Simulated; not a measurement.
The coordinates of a crystal:

```
Si Ag
1.0
     0.00000    5.43383   -5.43383
     5.43383    5.43383    0.00000
     5.43383    0.00000   -5.43383
Si Ag
16 1
Direct
  0.15342 0.12037 0.11333
  0.15173 0.61047 0.10941
  0.61428 0.12734 0.12116
  0.65251 0.61777 0.10203
  0.15049 0.11447 0.60867
  0.15070 0.61463 0.60742
  0.65265 0.11047 0.61019
  0.65268 0.61544 0.60872
  0.28076 0.73815 0.23555
  0.25159 0.24930 0.24724
  0.76262 0.74276 0.23765
  0.76253 0.24737 0.23963
  0.28054 0.73449 0.72960
  0.28073 0.24273 0.73215
  0.77853 0.73910 0.73075
  0.76234 0.24427 0.73768
  0.00000 0.00000 0.00000
```

What does this file describe?

The compound is Si16Ag. The atoms as placed leave only P1. The cell comprises 1 formula unit: 16 Si, 1 Ag. Each Ag has ten Si at 2.42 to 2.91 Å. The bonds build a three-dimensional framework.

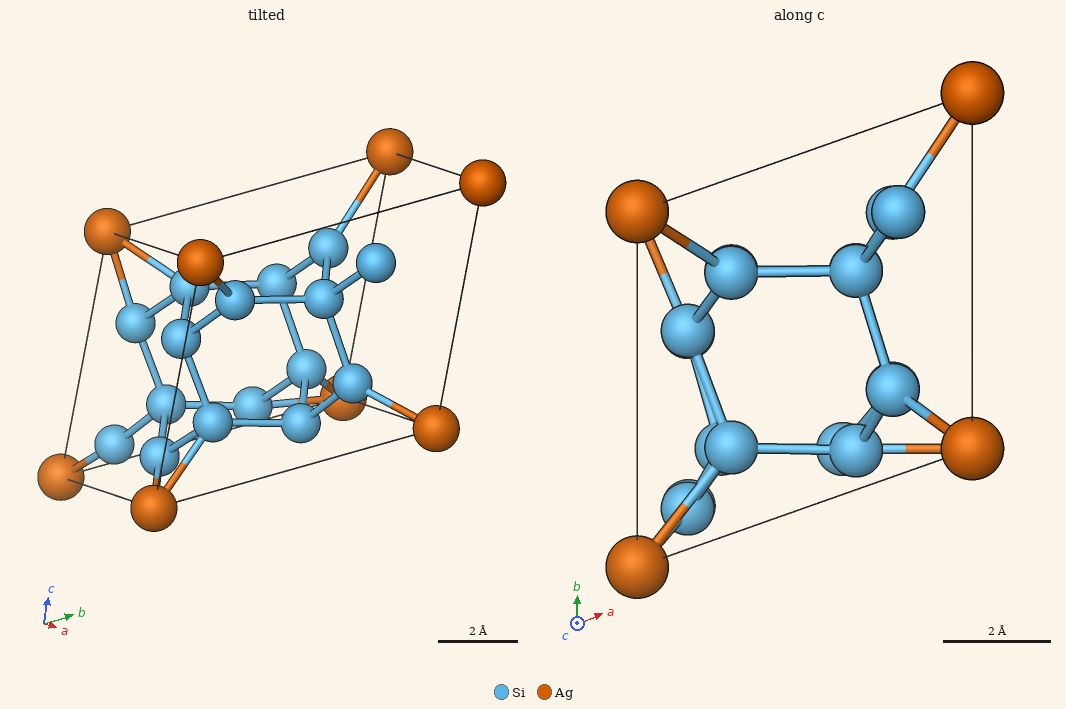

Structure drawing (ball-and-stick), viewed slightly off an axis and along the c axis. Lines trace the edges of the simulation cell.

The cell started as a structure listed in the Materials Project, repeated into a supercell with a point defect put in. The cell was then strained or its atoms displaced on purpose. The atoms were relaxed in a fixed cell with DFT PBEsol, scalar-relativistic, plane waves, PAW.

Timing: the PBEsol relaxation behind this (17 atoms in its input) needed 59 s (wall time) on 4 threads of Arm Neoverse V1, with a peak memory of 0.85 GiB. The command was `dft run input.yaml --threads 4 --pin off --max-ram 10240MiB --backend cpu --events-out ev --progress --plain --runs-dir out`. The host was shared, and the program was a development build.
